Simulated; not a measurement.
# SiO2 (P4_2/mnm): V_O, q = +2, part 2 of 2

How does the lattice of SiO2 (P4_2/mnm) respond to V_O at charge +2, and which states lie at the filling edge? The model is a cell of 96 host atoms with 1 O taken out.

Plane-wave PAW DFT, r2SCAN and PBEsol; relaxation and single points of a defect supercell at fixed charge in a uniform background.

So far: The structure; Relaxing the atoms, r2SCAN.

## (3) Single point on the relaxed structure

Level of this step: plane-wave PAW DFT, r2SCAN; single point of a charged defect supercell on the structure relaxed with r2SCAN; PAW set soft_1.

The relaxed structure is kept and the sampling changed to a 2×2×2 shifted mesh. This run also reports how far each state near the gap is spread.

The sampling is now a 2×2×2 shifted mesh.

qp2.point/input.yaml reads:

```yaml
crystal:
  checkpoint: "../qp2.relax.run"
  host: checkpoint
total_charge: 2
basis:
  ecutwfc: 500
  xc_grid: 2
hamiltonian:
  xc: r2scan
  pseudopotentials: { kind: paw, paw: { folder: soft_1 } }
kpoints:
  mp_grid: { grid: [2, 2, 2], shift: [0.5, 0.5, 0.5] }
scf:
  occupations: { method: fermi_dirac, width: 0.01 }
  max_iter: 60
output:
  forces: true
  eigenvalues: true
  charged_corrections:
    epsilon: [3.41, 3.41, 3.58]
    static_epsilon: [11.6, 11.6, 9.01]
    defect_position: [0.528052, 0.721948, 0.375]
  eigenstates: { localisation: true }
  populations: true
  band_densities: [{ bands: [v1, v1] }, { bands: [c1, c1] }]
  write_density: true
  write_potential: true
  volumetric_format: npy
checkpoint:
  read: "../qp2.relax.run"
  write: "../qp2.point.run"
  compress: false
  write_wavefunctions: false
  write_every: 100000
```

The run is started by

```
$ dft run input.yaml --threads 8 --pin off --max-ram 22609MiB --backend cpu --events-out ev --progress --plain --runs-dir out
```

Numbers of over 12 decimals in the logs are rounded to 6 here.

The program printed:

```text
[...]
crystal.checkpoint: the structure is that of <dir>, a `relax` run, at its step 9: its result, under r2scan at a charge of 2 e; 95 atoms read, 0 with a starting moment; crystal.structure_sha256 for this input is
[...]
Crystal: 95 atoms, lattice volume = 747.688 Å³
Basis set: ecut = 500 eV, 18959 PW (Γ), exchange–correlation on 150×150×180 points (8 copies of the dense FFT grid, shifted against one another)
Bands: 347, of which v1, the nominal top of the filled ones, is band 252 counted from 1 (251 counted from 0)
Symmetry: 1 space group operations
[...]
k-points: 4 of 8 (time reversal used)
[...]
SCF iter   5: F=-56401.038695 eV  HF=-56401.038695 eV  |F-HF|=5.22e-8  |Δ(HF+E_count)|=   1.36e-7  Δρ=4.10e-6  dr2=8.59e-8  dr2_τ=1.15e-8  ethr=1.98e-11  ⟨swp⟩=24.2  Hψ=12573  notcnv=0
SCF 1 converged in 5 iterations: F = -56401.038695 eV  dr2 = 8.59e-8
[...]
SCF converged after 5 iterations
Free energy (F): -56401.038695 eV
[...]
Internal energy: -56401.038695 eV  (E = F + TS)
E sigma→0 (E₀):  -56401.038695 eV
Fermi energy:    11.786951 eV
[...]
--- Forces (eV/Å), atoms counted from 1 ---
  atom   1  Si     0.00216369    -0.00040569    -0.00021238
  atom   2  Si    -0.00038307     0.00351106    -0.00140190
  [... 25 atoms left out ...]
  atom  28  Si    -0.00761952     0.00748458    -0.00035176
  [... 1 atom left out ...]
  atom  30  O     -0.02920288    -0.02833312    -0.00657551
  [... 13 atoms left out ...]
  atom  44  O      0.02468176     0.01198042    -0.00824284
  [... 8 atoms left out ...]
  atom  53  O     -0.01129558    -0.02455343     0.00840545
  [... 1 atom left out ...]
  atom  55  O      0.02868855     0.02892967     0.00692988
  [... 18 atoms left out ...]
  atom  74  Si     0.01112454     0.00016786    -0.01134385
  [... 4 atoms left out ...]
  atom  79  O      0.02377482     0.02252585     0.00318001
  atom  80  O      0.01956401    -0.00050968    -0.00306079
  [... 1 atom left out ...]
  atom  82  O     -0.03952802     0.03903705    -0.00047009
  [... 1 atom left out ...]
  atom  84  Si    -0.00009739    -0.01059925     0.01135808
  [... 11 atoms left out ...]
  max |Σ_I F_I| component: 7.18e-3 eV/Å
[...]
F Makov-Payne    = n/a  (the rows are of the electrons' constant alone; dft place-levels tells what screens the charge)
[...]
--- Band table (eV) ---
[...]
[... further k-points left out ...]
--- Löwdin populations: 95 sites ---
  site symbol       q [e]
     0     Si      2.3177
     1     Si      2.3173
  [... 25 atoms left out ...]
    27     Si      2.3181
  [... 1 atom left out ...]
    29      O      6.7146
  [... 13 atoms left out ...]
    43      O      6.7146
  [... 8 atoms left out ...]
    52      O      6.7145
  [... 1 atom left out ...]
    54      O      6.7146
  [... 18 atoms left out ...]
    73     Si      2.2927
  [... 4 atoms left out ...]
    78      O      6.7230
    79      O      6.7230
  [... 1 atom left out ...]
    81      O      6.7155
  [... 1 atom left out ...]
    83     Si      2.2927
  [... 11 atoms left out ...]
  spilling = 0.011892 (of n_electrons = 504.000000)
--- Band densities, each state counted as filled ---
  window                                       electrons  max residual (eV)  cut levels
  bands: [v1, v1]                               2.000000             2.7e-9           0
  bands: [c1, c1]                               2.000000             5.0e-4           0
```

Run time: 78 s. Hardware: 8 threads of Arm Neoverse V2, shared host; peak memory 6 GiB; 10 min of CPU time.

In the SCF lines HF is the Harris–Foulkes energy and dr2 the Hartree energy of the density residual, in eV; the loop may stop once dr2 is under the threshold and the program's other checks hold. Hψ counts applications of the Hamiltonian.

Under r2SCAN at a 2×2×2 shifted mesh the largest force component on this structure is 0.04 eV/Å.

States next to the filling edge at the first k-point, on the run's own zero (eigenstates.tsv). The participation number counts the atoms that a state is spread over, of 95; bands count from 0.

| spin | band | energy (eV) | occupation | participation | largest share on | share |
| --- | --- | --- | --- | --- | --- | --- |
| both | 246 | 8.929 | 2.00 | 50.4 | O12 | 0.04 |
| both | 247 | 9.003 | 2.00 | 35.4 | O77 | 0.06 |
| both | 248 | 9.101 | 2.00 | 41.9 | O42 | 0.05 |
| both | 249 | 9.150 | 2.00 | 49.5 | O89 | 0.04 |
| both | 250 | 9.278 | 2.00 | 55.6 | O72 | 0.03 |
| both | 251 | 9.820 | 2.00 | 58.7 | O92 | 0.02 |
| both | 252 | 13.754 | 0.00 | 11.7 | Si74 | 0.15 |
| both | 253 | 16.500 | 0.00 | 7.6 | Si74 | 0.24 |
| both | 254 | 16.965 | 0.00 | 17.8 | Si28 | 0.18 |
| both | 255 | 17.050 | 0.00 | 44.8 | Si28 | 0.09 |
| both | 256 | 17.816 | 0.00 | 21.0 | Si52 | 0.18 |

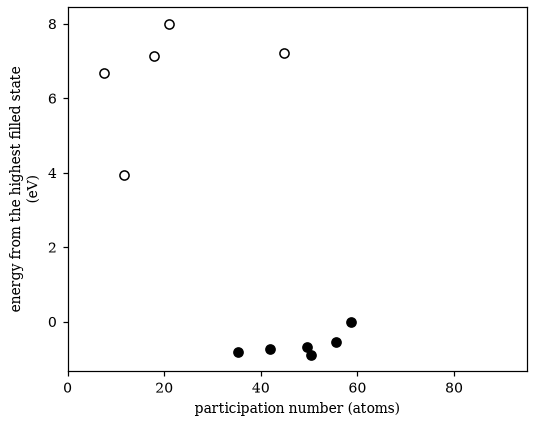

States next to the filling edge at the first k-point: energy against spread. Filled marks are occupied, open marks empty.

Under r2SCAN at the first k-point of a 2×2×2 shifted mesh, the highest filled state is spread over 59 of 95 atoms, and the lowest empty one, 3.93 eV above it, is spread over 12 of 95 atoms.

Löwdin populations of the atoms near the centre, and their excess over far atoms of the same element, which can also hold differences between inequivalent host sites (the log counts sites from 0):

| atom | distance from the centre (Å) | electrons | excess |
| --- | --- | --- | --- |
| Si74 | 1.96 | 2.293 | -0.033 |
| Si84 | 1.96 | 2.293 | -0.033 |
| O82 | 1.99 | 6.715 | -0.010 |
| Si28 | 2.06 | 2.318 | -0.008 |
| O53 | 2.45 | 6.715 | -0.011 |
| O55 | 2.45 | 6.715 | -0.011 |
| O30 | 2.45 | 6.715 | -0.011 |
| O44 | 2.45 | 6.715 | -0.011 |

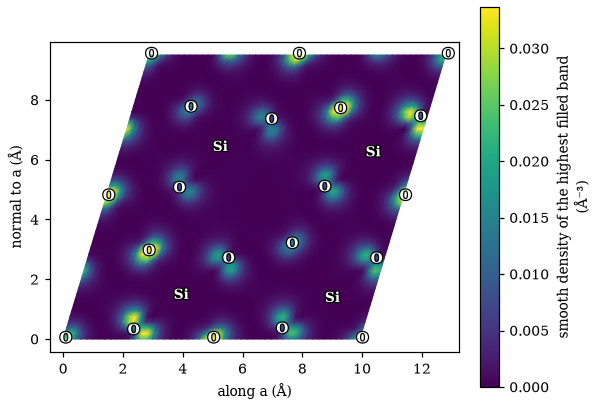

Smooth density of the highest filled band in the ab plane at fractional z = 0.375, through the centre, with atoms of Si and O within 0.45 Å of it.

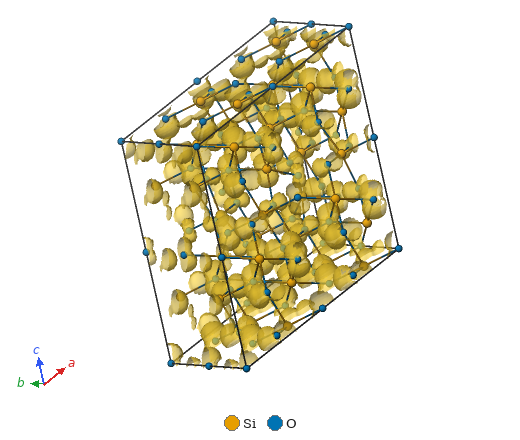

Surface of smooth density of the highest filled band = 0.0077 Å⁻³, which holds about 70 % of the integral of its size. Bonds to atoms that aren't drawn are left out.

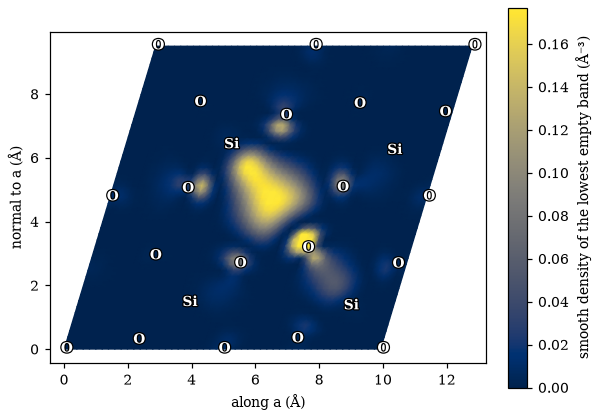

Smooth density of the lowest empty band in the ab plane at fractional z = 0.375, through the centre, with atoms of Si and O within 0.45 Å of it.

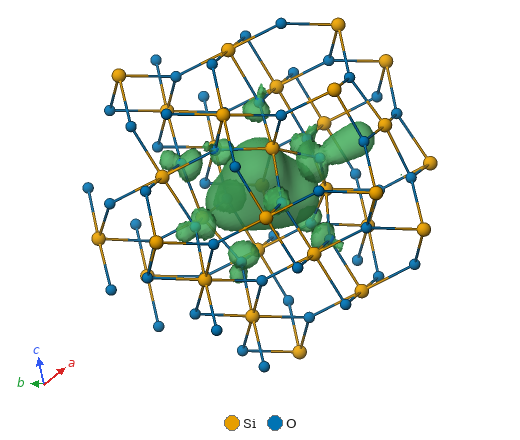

Surface of smooth density of the lowest empty band = 0.03 Å⁻³, which holds about 70 % of the integral of its size. Atoms within 5.5 Å of the centre are drawn.

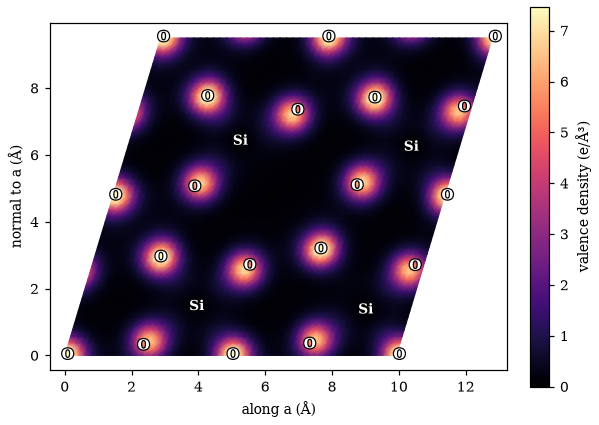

Valence density in the ab plane at fractional z = 0.375, through the centre, with atoms of Si and O within 0.45 Å of it. It is the smooth field of the valence electrons, not physical close to the nuclei.

## (4) Single point, PBEsol

PBEsol on the same structure is run to see how far the result rests on the functional, though not on the errors that semilocal functionals share; the sampling changes too, to one point at (¼, ¼, ¼), so differences hold both changes.

The sampling is now one point at (¼, ¼, ¼).

qp2.pbesol/input.yaml reads:

```yaml
crystal:
  checkpoint: "../qp2.relax.run"
  host: checkpoint
total_charge: 2
basis:
  ecutwfc: 420
  xc_grid: 2
hamiltonian:
  xc: pbesol
  pseudopotentials: { kind: paw, paw: { folder: soft_1 }, xc_functional: pbe }
kpoints:
  mp_grid: { grid: [1, 1, 1], shift: [0.25, 0.25, 0.25] }
scf:
  occupations: { method: fermi_dirac, width: 0.01 }
  max_iter: 60
output:
  forces: true
  eigenvalues: true
  charged_corrections:
    epsilon: [3.41, 3.41, 3.58]
    static_epsilon: [11.6, 11.6, 9.01]
    defect_position: [0.528052, 0.721948, 0.375]
checkpoint:
  write: "../qp2.pbesol.run"
  compress: false
  write_wavefunctions: false
  write_every: 100000
```

The program printed:

```text
[...]
Crystal: 95 atoms, lattice volume = 747.688 Å³
Basis set: ecut = 420 eV, 14657 PW (Γ), exchange–correlation on 144×144×160 points (8 copies of the dense FFT grid, shifted against one another)
Bands: 347, of which v1, the nominal top of the filled ones, is band 252 counted from 1 (251 counted from 0)
Symmetry: 1 space group operations
[...]
k-points: 1
[...]
SCF iter   1: F=—  HF=-55380.570222 eV  |F-HF|=—  |Δ(HF+E_count)|=         —  Δρ=1.44e-1  dr2=1.27e2  ethr=3.10e-3  ⟨swp⟩=6.0  Hψ=1554  notcnv=0  defer=54
[...]
SCF iter   5: F=—  HF=-55344.452621 eV  |F-HF|=—  |Δ(HF+E_count)|=   7.18e-3  Δρ=1.05e-3  dr2=5.88e-3  ethr=3.60e-6  ⟨swp⟩=3.0  Hψ=516  notcnv=0  defer=36
automatic band count: iteration 5 solves 292 bands in place of 347: the levels show a gap, and the empty bands left out lie too high to hold charge; the band table lists the bands solved (type scf.n_extra_bands for more)
[...]
--- Forces (eV/Å), atoms counted from 1 ---
  atom   1  Si     0.00988496    -0.01119228    -0.03192105
  atom   2  Si    -0.00324849     0.00356082    -0.00284512
  [... 25 atoms left out ...]
  atom  28  Si    -0.17210018     0.17195031    -0.00018839
  [... 1 atom left out ...]
  atom  30  O     -0.10352302    -0.04679286    -0.02468045
  [... 13 atoms left out ...]
  atom  44  O      0.04747827     0.10724514    -0.02280086
  [... 8 atoms left out ...]
  atom  53  O     -0.10644960    -0.04736525     0.02307226
  [... 1 atom left out ...]
  atom  55  O      0.04715687     0.10314974     0.02509115
  [... 18 atoms left out ...]
  atom  74  Si     0.11471461    -0.11743826    -0.12399151
  [... 4 atoms left out ...]
  atom  79  O      0.02418597     0.00550310     0.01379404
  atom  80  O      0.02402346     0.01016192    -0.01177118
  [... 1 atom left out ...]
  atom  82  O     -0.17618288     0.17572908    -0.00056852
  [... 1 atom left out ...]
  atom  84  Si     0.11811308    -0.11481877     0.12493558
  [... 11 atoms left out ...]
  max |Σ_I F_I| component: 2.34e-5 eV/Å
[...]
--- Band table (eV) ---
[...]
[key lines of the parts left out:]
SCF converged after 10 iterations
Free energy (F): -55344.452072 eV
Fermi energy:    11.772301 eV
```

It took 12 s on 8 threads; peak memory 1.7 GiB.

Under PBEsol at one point at (¼, ¼, ¼) the largest force component on this structure is 0.18 eV/Å, so it isn't at rest in these settings. Filled and empty levels lie 3.25 eV apart, against 3.93 eV under r2SCAN at the same k-points.

From the caveats of place-levels on the r2SCAN run of this state at a 2×2×2 shifted mesh, each cut to its opening words:

- charge +2: it parts from the run that its charge is read beside by 2 carriers, of which the mean alone is read, by its potential at epsilon [3.41, 3.41, 3.58], taken for [...]
- charge +2: its alignment with the host at atomic sites is doubtful: the mean over the far sites moves by +0.1214 eV from their farther parts to their nearer, more than [...]

## (5) Results

```json
{"charge": "+2", "total moment": "none, the run has no spin polarisation", "energy gained in the first finished relaxation of this state as set up": "6.46 eV, from the randomly displaced start", "largest displacement from the ideal sites (r2SCAN)": "0.31 Å", "atoms nearest to the centre (r2SCAN)": "Si 1.96, Si 1.96, O 1.99, Si 2.06, O 2.45, O 2.45, O 2.45, O 2.45, O 2.48, O 2.49, O 2.49, O 2.49 Å", "correction by place-levels, image charge and alignment (r2SCAN)": "0.45 eV", "highest filled state at the first k-point": "spread over 59 of 95 atoms", "lowest empty state at the first k-point": "3.93 eV above it, spread over 12 of 95 atoms"}
```

What this shows: At charge +2 the cell relaxes by 6.46 eV from its start (a figure that depends in part on that start) in its first finished relaxation; after the last one (r2SCAN) atoms stand up to 0.31 Å from the ideal sites; at the first k-point the highest filled state is spread over 59 of 95 atoms and the lowest empty one lies 3.93 eV above it. place-levels (r2SCAN) holds charge +2 at 0 μB, and puts (+2/+1) at 1.78 eV above the valence top, with a gap of 6.53 eV. The energy fell by 6.463 eV from the randomly displaced start; against the sites as typed, O82 ends farthest off, by 0.31 Å, once the mean shift is taken out. Against a neutral run at the same places, place-levels reads the difference in charge as narrow (1.09 Å where it is widest against the cell, wide from 1.37 Å); the carrier so read can be that of either run. Keep in mind: r2SCAN makes the gap too small and tends to spread out bound carriers.

[Logs are printed without paths, hosts, clocks, repeated set-up lines and the standing remarks that a program may print on its own settings, such as how far it seeks lower states.]

[Hosts, paths, dates, database ids (printed as entryN), source tags and the programs' standing remarks are cut or masked in the printed files.]

[A defect's name tells the site on which it was built; relaxed atoms can leave that site.]

[For some hosts the program warned that the k-mesh of the response run may be too coarse for force constants and the static dielectric constant; such warnings are not shown here.]
